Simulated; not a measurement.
# AlAs (F-43m): band gap by G0W0 on PBE

Aim: the quasiparticle gap of AlAs (F-43m), starting from PBE.

Method: PBE, then G0W0 on it, plane waves, PAW.

**Experimental background.**

- Gap 3.018 eV: lowest direct gap at Gamma; earlier measurement quoted from literature, technique not stated; 300 K; bulk crystal (pure AlAs, literature value used as model input) (quoted in “Simultaneous Measurement of Mid-Infrared Refractive Indices in Thin-Film Heterostructures: Methodology and Results for GaAs/AlGaAs”, 2023, arxiv:2301.08293).

## 1. The structure

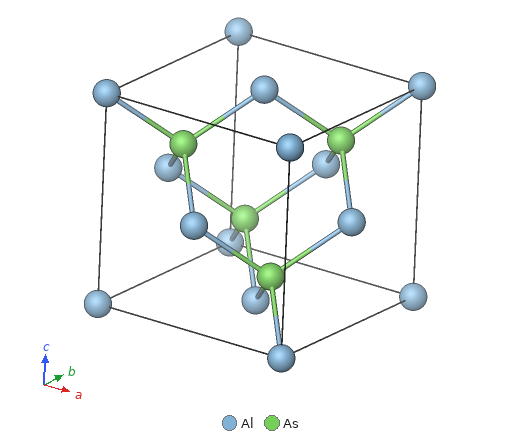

The cell as given, from a free direction (aluminium light blue, arsenic green). This picture shows the conventional cell, with its axes. Bonds to atoms that aren't drawn are left out. Some periodic images of atoms are drawn too.

As a file:

```cif
data_structure
_symmetry_space_group_name_H-M 'P 1'
_symmetry_Int_Tables_number 1
_cell_length_a 4.0028
_cell_length_b 4.0028
_cell_length_c 4.0028
_cell_angle_alpha 60.000
_cell_angle_beta 60.000
_cell_angle_gamma 60.000
_cell_volume 45.35
loop_
_atom_site_label
_atom_site_type_symbol
_atom_site_fract_x
_atom_site_fract_y
_atom_site_fract_z
_atom_site_occupancy
Al1 Al 0.00000 0.00000 0.00000 1
As2 As 0.25000 0.25000 0.25000 1
```

The cell and positions come from the Crystallography Open Database and are kept as given unless a step says otherwise.

## 2. The PBE band structure

Levels along a band path and on the mesh show where this functional puts the band edges.

This step: DFT, PBE, plane waves, PAW; PAW set soft_1.

input.yaml

```yaml
crystal:
  lattice:
    - [0.0, 2.8304, 2.8304]
    - [2.8304, 0.0, 2.8304]
    - [2.8304, 2.8304, 0.0]
  atoms:
    - { symbol: Al, position: [0.0, 0.0, 0.0] }
    - { symbol: As, position: [0.25, 0.25, 0.25] }
kpoints:
  mp_grid: { grid: [8, 8, 8] }
  band_path:
    path:
      - [[0.0, 0.0, 0.0], [-0.5, -0.5, 0.0], [-0.375, -0.375, 0.25]]
      - [[-0.375, 0.0, 0.375], [0.0, 0.0, 0.0], [0.0, 0.0, 0.5], [-0.5, -0.25, 0.25], [-0.5, -0.5, 0.0]]
    npoints: 10
hamiltonian:
  xc: pbe
  pseudopotentials: { kind: paw, paw: { folder: soft_1 } }
scf:
  occupations: { method: fermi_dirac, width: 0.02 }
  n_extra_bands: 4
output:
  eigenvalues: true
  write_density: true
  write_potential: true
  elf: true
  volumetric_format: npy
```

Run with:

```sh
dft run input.yaml --threads 3 --pin off --max-ram 92160MiB --backend cuda --events-out ev --progress --plain --runs-dir out --devices 1 --max-vram 13GiB
```

Numbers of over 12 decimals in the logs are rounded to 6 here.

The log of the run:

```text
scf.n_extra_bands = 4 over 9 filled bands (N_el = 18.0): the run solves 13 bands
GPUs: using 1 of 1 available (devices: 1).
Engine: dft, x86_64-unknown-linux-gnu
Pseudopotentials: kind: paw
Pseudopotential: Al, paw, valence charge 3, recommended cutoff 420 eV (normal), soft_1/Al.paw
Pseudopotential: As, paw, valence charge 15, recommended cutoff 420 eV (normal), soft_1/As.paw
Functional definition: PBE
  parameter kappa = 0.804
  parameter beta = 0.066725
  exchange = pbe_x(kappa = kappa, mu = beta*pi^2/3)
  correlation = pbe_c(beta = beta)
device memory: the entry about to start is reckoned to put 0.7 GiB on a device that reports 57.7 GiB free (of which the cap on the GPU budget leaves the run 13.0 GiB)
GPU FFT provider: cuFFT
GPU libraries: cuBLAS 13.8.2, cuFFT 12.4.0, cuSOLVER 12.3.4
Crystal: 2 atoms, lattice volume = 45.350 Å³
Basis set: ecut = 420 eV, 893 PW (Γ)
Bands: 13, of which v1, the nominal top of the filled ones, is band 9 counted from 1 (8 counted from 0)
Symmetry: 24 space group operations
Space group: F-43m (ITA 216), of the structure as read, at distance tolerance 3.6e-5 Å
k-points: 29 of 512 (time reversal used)
Non-local potential: Al, projectors of the file, l = 0: 2, l = 1: 2, l = 2: 1
Non-local potential: As, projectors of the file, l = 0: 2, l = 1: 2, l = 2: 3, l = 3: 1
PAW form: soft (Blöchl's): semilocal exchange-correlation on the pseudo side does not see the compensation charge
PAW one-centre angular grid: Al, 110 points (default); XC on 64 Gauss nodes
PAW one-centre angular grid: As, 590 points (default); XC on 64 Gauss nodes
Initial density: superposition of atomic densities (chi_scale 0.1, normalization cell, long waves kept (reshape's long-wave potential 0.00 eV rms))
Initial wavefunctions: pseudopotential atomic-orbital guess
GPU buffer pool allocated for 19683 grid points (all kernels)
GPU transforms: local potential and band sums: pruned to the plane-wave sphere, on 25×27×27
Functional: x = pbe(κ = 0.804, μ = 0.219515), c = pbe(β = 0.066725)
SCF iter   1: F=—  HF=-5394.738548 eV  |F-HF|=—  |Δ(HF+E_count)|=         —  Δρ=3.65e-2  dr2=6.78e-1  ethr=3.10e-3  ⟨swp⟩=5.6  Hψ=2260  notcnv=0
preconditioner: auto → none  [insulator: Δε(μ)=1.808 eV  Ē_g=10.102 eV  σ=0.020 eV  W_gap=1.00  n_scr=14 (ndim 8)  ℏωp=15.6 eV  f_vac=0.000  D(μ)=0.00/eV (n_scr^D=0)  ε∞_Penn≈3.4]
SCF iter   2: F=—  HF=-5394.621595 eV  |F-HF|=—  |Δ(HF+E_count)|=   1.17e-1  Δρ=1.68e-2  dr2=9.49e-2  ethr=3.10e-3  ⟨swp⟩=2.1  Hψ=737  notcnv=0
SCF iter   3: F=—  HF=-5394.612653 eV  |F-HF|=—  |Δ(HF+E_count)|=   8.94e-3  Δρ=4.21e-3  dr2=9.23e-3  ethr=5.27e-4  ⟨swp⟩=3.0  Hψ=754  notcnv=0
SCF iter   4: F=—  HF=-5394.609956 eV  |F-HF|=—  |Δ(HF+E_count)|=   2.70e-3  Δρ=8.26e-4  dr2=1.62e-4  ethr=5.13e-5  ⟨swp⟩=2.1  Hψ=756  notcnv=0
SCF iter   5: F=—  HF=-5394.609990 eV  |F-HF|=—  |Δ(HF+E_count)|=   3.36e-5  Δρ=1.99e-4  dr2=7.13e-6  ethr=9.00e-7  ⟨swp⟩=2.7  Hψ=493  notcnv=0
SCF iter   6: F=—  HF=-5394.610024 eV  |F-HF|=—  |Δ(HF+E_count)|=   3.38e-5  Δρ=2.34e-5  dr2=1.28e-7  ethr=3.96e-8  ⟨swp⟩=2.2  Hψ=491  notcnv=0
SCF iter   7: F=-5394.610024 eV  HF=-5394.610024 eV  |F-HF|=8.55e-11  |Δ(HF+E_count)|=   1.91e-7  Δρ=1.76e-6  dr2=1.61e-9  ethr=5.56e-10  ⟨swp⟩=3.7  Hψ=1393  notcnv=0
SCF 1 converged in 7 iterations: F = -5394.610024 eV  dr2 = 1.61e-9
  greatest PAW one-centre occupation: 0.999 electrons in one spin orbital (limit 2), on the As atom at site 1 (counted from 0), in its partial waves of l = 2
device memory: the entry about to start is reckoned to put 0.8 GiB on a device that reports 59.2 GiB free (of which the cap on the GPU budget leaves the run 13.0 GiB)
NSCF: frozen V_eff on 62 k-points, pencils in batches of 32, up to order 60
SCF converged after 7 iterations
Free energy (F): -5394.610024 eV
Harris-Foulkes:  -5394.610024 eV  (|F-HF|=8.55e-11)
Internal energy: -5394.610024 eV  (E = F + TS)
E sigma→0 (E₀):  -5394.610024 eV
Fermi energy:    6.832437 eV
--- Per-component energies (eV) ---
  E_band       = -271.021119
  E_kinetic    = 120.975765
  E_local      = -2379.862604  (includes V_loc(G=0)·N_el)
  E_nonlocal   = -383.149575
  E_hartree    = 1295.111535
  E_xc         = -108.371057
  E_vxc        = -103.281773  (∫ρ·V_xc dr)
  E_paw        = -2482.978025  (= ΣΔE_a)
  E_vpaw       = -115.924204  (= ΣTr[D̂ρ^β])
  E_aug_tail   = -0.000005  (compensation charges beyond the density's cutoff)
  E_ewald      = -1456.336059
  E_smearing   = -0.000000  (= −TS)
  E_closure    = 0.000000  (closes the sum)
  Σ components = -5394.610024   (vs F -5394.610024, Δ=0.00e0)
--- Band table (eV; the first three rows and the last of 29) ---
  k-point 0: bands = [... 5 lower, -5.7517, 6.1098, 6.1098, 6.1098, 8.1662, 10.4135, 10.4135, 10.4135]
  k-point 1: bands = [... 5 lower, -5.5992, 4.6870, 5.9498, 5.9498, 8.9120, 10.6947, 10.6947, 10.8166]
  k-point 2: bands = [... 5 lower, -5.1762, 2.7319, 5.6336, 5.6336, 8.7349, 11.0344, 11.0344, 12.5668]
  k-point 28: bands = [... 5 lower, -3.7583, 1.0346, 2.9419, 3.2974, 10.4384, 11.7611, 11.8253, 12.1765]
```

It took 9.4 s on 1 × NVIDIA H100 80GB HBM3 (shared by 6 runs) with 3 threads of AMD EPYC 7R13 (Zen 3), shared host; peak memory 0.9 GiB; 3.7 s of CPU time.

Numbers from this step:

```yaml
filled_bands: 9
gap: 1.445 eV
valence_top_at: Γ
conduction_bottom_at: X
least_direct_gap: 2.056 eV
```

Over mesh and path the gap is 1.445 eV, from k = Γ to k = (-0.500, -0.500, 0.000). The least direct gap found is 2.056 eV, at k = Γ.

The electronic bands at the labelled points (eV, zero at the top of the highest nominally filled band):

| point | band 6 | band 7 | band 8 | band 9 | band 10 | band 11 | band 12 | band 13 |
| --- | --- | --- | --- | --- | --- | --- | --- | --- |
| Γ | -11.86 | 0.00 | 0.00 | 0.00 | 2.06 | 4.30 | 4.30 | 4.30 |
| X | -9.90 | -5.42 | -2.17 | -2.17 | 1.45 | 2.30 | 10.33 | 10.33 |
| U | -9.93 | -5.16 | -3.40 | -1.79 | 2.25 | 4.98 | 8.18 | 8.33 |
| jump to K | -9.93 | -5.16 | -3.40 | -1.79 | 2.25 | 4.98 | 8.18 | 8.33 |
| Γ | -11.86 | 0.00 | 0.00 | 0.00 | 2.06 | 4.30 | 4.30 | 4.30 |
| L | -10.45 | -5.56 | -0.82 | -0.82 | 2.15 | 4.69 | 4.69 | 7.76 |
| W | -9.87 | -5.08 | -3.17 | -2.81 | 4.33 | 5.65 | 5.72 | 6.07 |
| X | -9.90 | -5.42 | -2.17 | -2.17 | 1.45 | 2.30 | 10.33 | 10.33 |

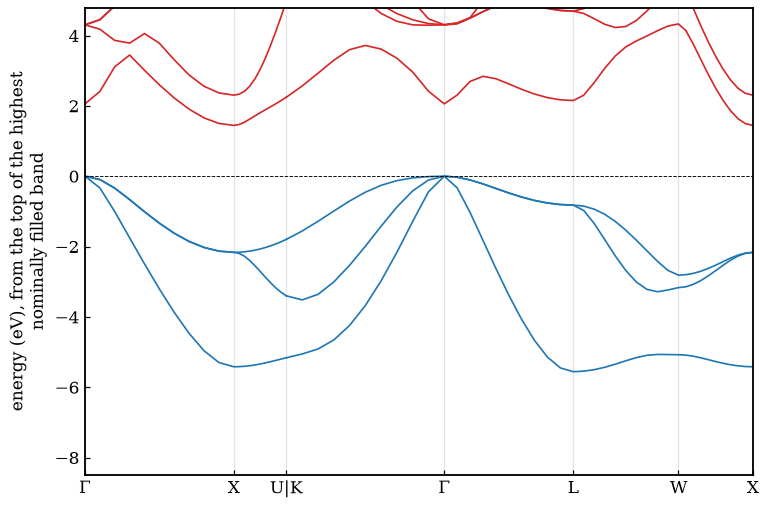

Electronic bands along the path; lines of filled and empty bands in two colours.

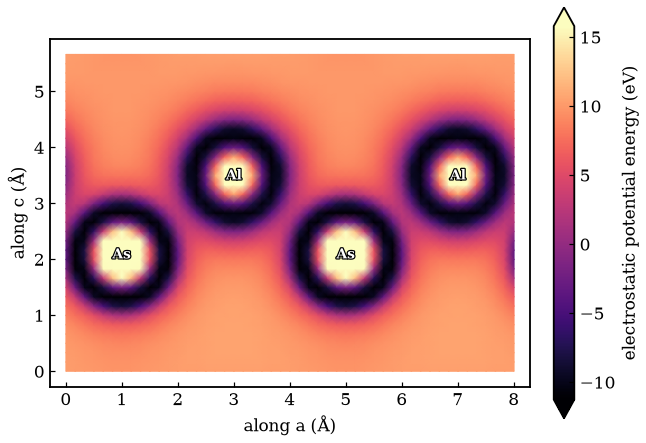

Electrostatic potential energy in the ac plane of a cell with a along [110], b along [-110] and c along [001] of the cube at fractional y = 0.000, with atoms of Al and As within 0.2 Å of it. With pseudopotentials it is smooth inside the atoms' cores, unlike the true potential. The map starts off the cell's origin, so that atoms lie inside it.

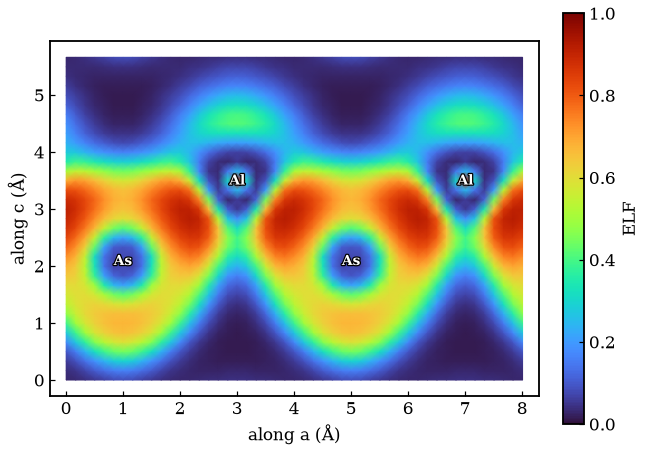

ELF in the ac plane of a cell with a along [110], b along [-110] and c along [001] of the cube at fractional y = 0.000, with atoms of Al and As within 0.2 Å of it. It is the smooth field of the valence electrons, not physical close to the nuclei. The map starts off the cell's origin, so that atoms lie inside it.

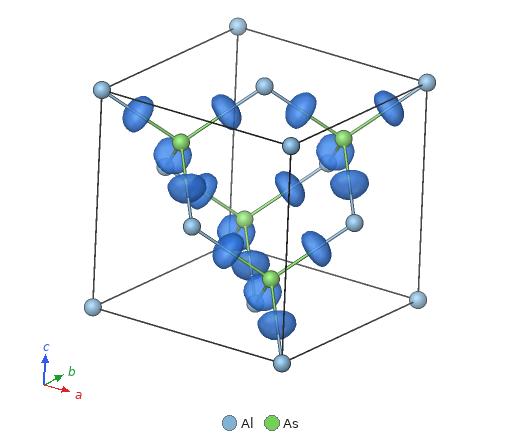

Surface of ELF = 0.85. Bonds to atoms that aren't drawn are left out.

## 3. The quasiparticle correction

G0W0 replaces the xc potential by a self-energy built once from the orbitals of the start. Levels are corrected in the window of bands that the input names, at points of the mesh.

This step: G0W0 on PBE, plane waves, PAW; PAW set soft_1.

input.yaml, the sections that differ from step 2:

```yaml
kpoints:
  mp_grid: { grid: [6, 6, 6] }
scf:
  occupations: { method: fixed }
gw:
  n_empty_bands: 291
  ecut_chi: 200.0
  qp_bands: [v2, c2]
  qp_kpoints: band_edges
  screening: { model: contour_deformation }
# crystal, hamiltonian: as in step 2
# output: removed
```

The log of the run:

```text
GPUs: using 1 of 1 available (devices: 1).
[...]
GPU FFT provider: cuFFT
GPU libraries: cuBLAS 13.8.2, cuFFT 12.4.0, cuSOLVER 12.3.4
Crystal: 2 atoms, lattice volume = 45.350 Å³
Basis set: ecut = 420 eV, 893 PW (Γ)
Bands: 13, of which v1, the nominal top of the filled ones, is band 9 counted from 1 (8 counted from 0)
Symmetry: 24 space group operations
[...]
k-points: 16 of 216 (time reversal used)
[...]
GPU buffer pool allocated for 19683 grid points (all kernels)
[...]
SCF iter   1: F=—  HF=-5394.730708 eV  |F-HF|=—  |Δ(HF+E_count)|=         —  Δρ=3.67e-2  dr2=6.87e-1  ethr=3.10e-3  ⟨swp⟩=4.0  Hψ=1075  notcnv=0  defer=24
[...]
SCF iter   7: F=-5394.599630 eV  HF=-5394.599630 eV  |F-HF|=4.75e-10  |Δ(HF+E_count)|=   1.85e-7  Δρ=1.63e-6  dr2=1.32e-9  ethr=5.56e-10  ⟨swp⟩=4.6  Hψ=893  notcnv=0
SCF 1 converged in 7 iterations: F = -5394.599630 eV  dr2 = 1.32e-9
[...]
NSCF: frozen V_eff on 16 k-points, pencils in batches of 32, up to order 52
the band table was solved once the SCF had ended and its energy, with any forces and stress, was formed, with the checks that follow a solve (1291 applications of the Hamiltonian). They found nothing against the state; the energy, forces and stress were not computed again (output.eigenvalues in the input reference)
[...]
NSCF: frozen V_eff on 16 k-points
G₀W₀ screening: q 1/16
[... further progress lines ...]
[...]
SCF converged after 7 iterations
Free energy (F): -5394.599630 eV
[...]
Internal energy: -5394.599630 eV  (E = F + TS)
E sigma→0 (E₀):  -5394.599630 eV
Fermi energy:    6.114961 eV
[...]
--- Band table (eV; the first three rows and the last of 16) ---
  k-point 0: bands = [... 5 lower, -5.7466, 6.1150, 6.1150, 6.1150, 8.1705, 10.4150, 10.4150, 10.4150]
  k-point 1: bands = [... 5 lower, -5.4790, 4.0229, 5.8533, 5.8533, 8.9453, 10.8499, 10.8499, 11.3152]
  k-point 2: bands = [... 5 lower, -4.8022, 1.6315, 5.4545, 5.4545, 8.4900, 10.9857, 10.9857, 13.6177]
  k-point 15: bands = [... 5 lower, -3.7596, 0.9326, 3.1876, 3.4353, 9.2899, 10.2371, 13.2428, 13.9531]
--- G₀W₀: contour deformation, 7 samples at zero and on the imaginary axis and 2 off it, 216 q-points, 291 empty bands' worth ---
  eigenvalues of the whole cell's RPA ε∞ on this k-mesh (on a slab, of 1 + 4πα/V) = 10.1333, 10.1333, 10.1333; static W/v taken at q = 0 is 0.098684
  bands read: the sum over 300 bands ends inside a degenerate multiplet in 2 slots, whose members it reads at an even weight; the widest, k=3: bands 300 to 301 (counted from 1) at 1/2 each
  gw.qp_kpoints: band_edges: 9 of 16 stored k-points solved, in 1 pass; an edge of the gap read off the rows below is read off those points alone
    valence top: of the k-points left out ik 7 came nearest to being solved in a further pass, in band 9 (counted from 1, as in the quasiparticle table): it holds the edge there only if its correction is more favourable than any solved in that band by at least 0.877 eV; those differ by 0.058 eV
    conduction bottom: of the k-points left out ik 10 came nearest to being solved in a further pass, in band 10 (counted from 1, as in the quasiparticle table): it holds the edge there only if its correction is more favourable than any solved in that band by at least 0.657 eV; those differ by 0.264 eV
    ik  band        ε_KS         Σx   Σc(E_QP)       V_xc       Z   E_QP_lin       E_QP  E_QP is
     0     8      6.1150   -15.7604     1.0524   -13.9383  0.7698     5.3383     5.3453  root
     0     9      6.1150   -15.7604     1.0524   -13.9383  0.7698     5.3383     5.3453  root
     0    10      8.1705    -9.6608    -4.0021   -13.8774  0.7830     8.3854     8.3849  root
     0    11     10.4150    -6.6754    -4.3729   -11.2063  0.7640    10.5734    10.5730  root
     1     8      5.8533   -15.6525     1.1308   -13.7492  0.7676     5.0735     5.0808  root
     1     9      5.8533   -15.6525     1.1308   -13.7492  0.7676     5.0735     5.0808  root
     1    10      8.9453    -8.5108    -4.0619   -12.7489  0.7778     9.1219     9.1215  root
     1    11     10.8499    -6.6583    -4.5212   -11.3340  0.7579    11.0049    11.0045  root
     2     8      5.4545   -15.6494     1.2981   -13.5643  0.7638     4.6593     4.6676  root
     2     9      5.4545   -15.6494     1.2981   -13.5643  0.7638     4.6593     4.6676  root
     2    10      8.4900    -7.9961    -3.9192   -12.0607  0.7813     8.6356     8.6353  root
     2    11     10.9857    -6.0529    -4.5346   -10.7151  0.7597    11.1135    11.1132  root
     3     8      5.2935   -15.6829     1.3720   -13.5164  0.7622     4.4903     4.4990  root
     3     9      5.2935   -15.6829     1.3720   -13.5164  0.7622     4.4903     4.4990  root
     3    10      8.2631    -8.0262    -3.8525   -12.0144  0.7827     8.3990     8.3987  root
     3    11     10.8034    -5.7968    -4.4564   -10.3659  0.7636    10.9163    10.9160  root
     4     8      5.3349   -15.3612     1.3012   -13.2775  0.7632     4.5440     4.5523  root
     4     9      5.3349   -15.3612     1.3012   -13.2775  0.7632     4.5440     4.5523  root
     4    10      9.4119    -6.4471    -4.0775   -10.6193  0.7752     9.5067     9.5066  root
     4    11     10.0526    -9.0979    -4.2972   -13.5609  0.7689    10.2188    10.2184  root
     6     8      4.0099   -15.0874     1.7505   -12.5561  0.7479     3.2175     3.2292  root
     6     9      4.8566   -15.4625     1.5227   -13.1366  0.7578     4.0435     4.0534  root
     6    10      9.0879    -6.9116    -4.0064   -10.9966  0.7789     9.1667     9.1666  root
     6    11     10.9030    -6.7999    -4.4871   -11.3806  0.7608    10.9968    10.9966  root
     8     8      4.4397   -14.9208     1.5930   -12.5423  0.7538     3.6437     3.6542  root
     8     9      5.7763   -15.7572     1.1687   -13.8119  0.7667     4.9922     4.9997  root
     8    10      9.7964    -8.1549    -4.3306   -12.6955  0.7692    10.0071    10.0064  root
     8    11     10.8782    -6.9660    -4.3846   -11.3980  0.7624    10.9255    10.9255  root
     9     8      4.3294   -15.3263     1.7455   -12.7638  0.7512     3.5007     3.5125  root
     9     9      4.3294   -15.3263     1.7455   -12.7638  0.7512     3.5007     3.5125  root
     9    10      8.1158    -5.9525    -3.7564    -9.7089  0.7853     8.1158     8.1158  root
     9    11      9.1214    -6.2697    -3.9692   -10.2911  0.7823     9.1737     9.1737  root
    12     8      3.9487   -15.3626     1.9182   -12.6169  0.7457     3.1079     3.1212  root
    12     9      3.9487   -15.3626     1.9182   -12.6169  0.7457     3.1079     3.1212  root
    12    10      7.5569    -5.5225    -3.6571    -9.1299  0.7895     7.5072     7.5072  root
    12    11      8.4168    -6.5275    -3.7421   -10.3137  0.7860     8.4609     8.4609  root
```

Elapsed: 33 s, on 1 × NVIDIA H100 80GB HBM3 (shared by 6 runs) with 3 threads; peak memory 1.4 GiB.

Numbers from this step:

```yaml
bands_summed: 300
rpa_eps_infinity_on_this_mesh_eigenvalues: 10.13, 10.13, 10.13
plane_waves_in_the_screening_matrix: 283
q_points_in_the_mesh: 216
g0w0_gap_over_the_corrected_points: 2.162 eV
k_of_the_valence_top: 0, 0, 0
k_of_the_conduction_bottom: 0, -0.5, -0.5
starting_gap_on_the_mesh: 1.442 eV
z_at_the_valence_top: 0.7698
z_at_the_conduction_bottom: 0.7895
least_direct_g0w0_gap_over_the_corrected_points: 3.040 eV
```

Over 9 of 16 irreducible mesh points the G0W0 gap is 2.162 eV, from k = Γ to k = (0.000, -0.500, -0.500). The PBE gap of this run on the mesh is 1.442 eV. The two states that bound the G0W0 gap lie that far apart at the start, so the correction of the gap is 2.162 − 1.442 = +0.720 eV. The start of this run differs from the step before in mesh (8×8×8 and 6×6×6).

Labels follow the order of the start: v1 is the top filled band, c1 the lowest empty one; levels that stay degenerate share a row, the window can cut a multiplet, doubted levels are not marked in this list, bands outside the window were not corrected, and the list may be a part of the corrected levels. The levels before and after the correction (eV, zero at the valence-band top of each column):

|  | conduction bottom | valence top |
| --- | --- | --- |
| Kohn-Sham | 1.44 | 0.00 |
| G0W0 | 2.16 | 0.00 |

|  | level | occupation | energy (eV) |
| --- | --- | --- | --- |
| Kohn-Sham | Γ v2-v1 | 2 | 0.000 |
| Kohn-Sham | Γ c1 | 0 | 2.055 |
| Kohn-Sham | Γ c2 | 0 | 4.300 |
| Kohn-Sham | (0 -0.5 -0.5) v2-v1 | 2 | -2.166 |
| Kohn-Sham | (0 -0.5 -0.5) c1 | 0 | 1.442 |
| Kohn-Sham | (0 -0.5 -0.5) c2 | 0 | 2.302 |
| G0W0 | Γ v2-v1 | 2 | 0.000 |
| G0W0 | Γ c1 | 0 | 3.040 |
| G0W0 | Γ c2 | 0 | 5.228 |
| G0W0 | (0 -0.5 -0.5) v2-v1 | 2 | -2.224 |
| G0W0 | (0 -0.5 -0.5) c1 | 0 | 2.162 |
| G0W0 | (0 -0.5 -0.5) c2 | 0 | 3.116 |

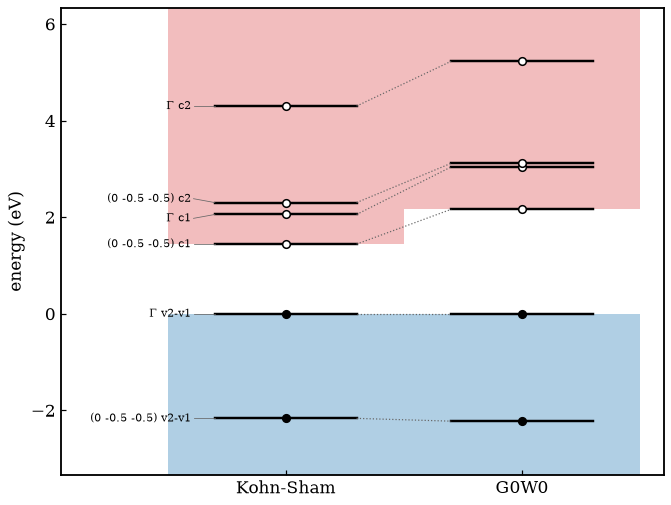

Levels before and after the correction. Shaded: valence and conduction bands. Filled marks are occupied levels, open marks empty ones.

The parts of the quasiparticle energy for the two states that bound the G0W0 gap, in eV on the run's own scale (QP = start + Σx + Σc − Vxc, with Σc at the quasiparticle energy):

| edge | k | band | start | Σx | Σc | Vxc | Z | QP |
| --- | --- | --- | --- | --- | --- | --- | --- | --- |
| valence top | Γ | 8 | 6.115 | −15.760 | 1.052 | −13.938 | 0.770 | 5.345 |
| conduction bottom | (0.000, -0.500, -0.500) | 10 | 7.557 | −5.522 | −3.657 | −9.130 | 0.789 | 7.507 |

[end of part 1 of 2]

[Paths, hosts, dates, memory and timing lines, banners, echoed tables and standing remarks are left out of the program output.]

[Logs are printed without paths, hosts, clocks, repeated set-up lines and the standing remarks that a program may print on its own settings, such as how far it seeks lower states.]

[Runs of the session that timed out or met a known fault of the program may be left out.]

[Cells called generated may have been cut or substituted from an entry of the Crystallography Open Database or the Materials Project.]

[Hosts, paths, dates, database ids (printed as entryN), source tags and the programs' standing remarks are cut or masked in the printed files.]

[Where an RPA ε∞ is given, it is that of the G0W0 mesh and is not shown converged in it. Names of k-points follow the symmetry that the program found, which can be lower than the space group named. Band edges on a path are those of the sampled points; other points can move an edge, and change direct to indirect where valleys lie close.]

[Hybrid gaps are those of their k-mesh and are not shown converged in it.]
